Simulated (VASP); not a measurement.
# The band structure of AgBr, by element

AgBr in the cubic space group F4̄3m, with a = 6.240 Å. Computed with LDA in VASP (12 × 12 × 12 k-points). The size of the dots shows how much of each state lies on each element, as shares of the weight projected on atoms.

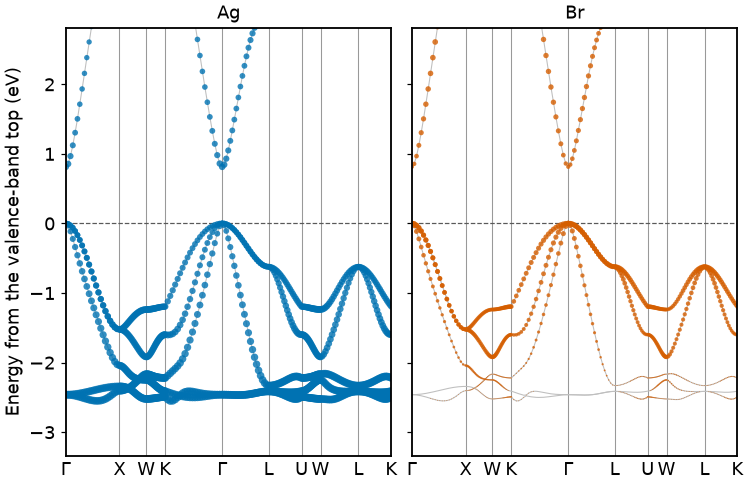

At the valence-band top, at Γ, 54 % of the weight lies on Ag and 46 % on Br. At the conduction-band bottom, at Γ, 71 % of the weight lies on Ag and 29 % on Br. Both band edges lie at Γ on this path. The smallest gap on the path, 0.81 eV, is a vertical one to within 0.01 eV. LDA as a rule gives too small a gap, so the measured one is probably larger. Spin–orbit coupling isn't included. AgBr normally takes another structure (Fm3̄m).

Measured cost: 2.5 min on 4 MPI ranks of AMD EPYC 7R43 (Zen 3), shared host (VASP, SCF and bands, LDA, AgBr, 2 atoms, k-mesh 12×12×12, cutoff 400 eV).
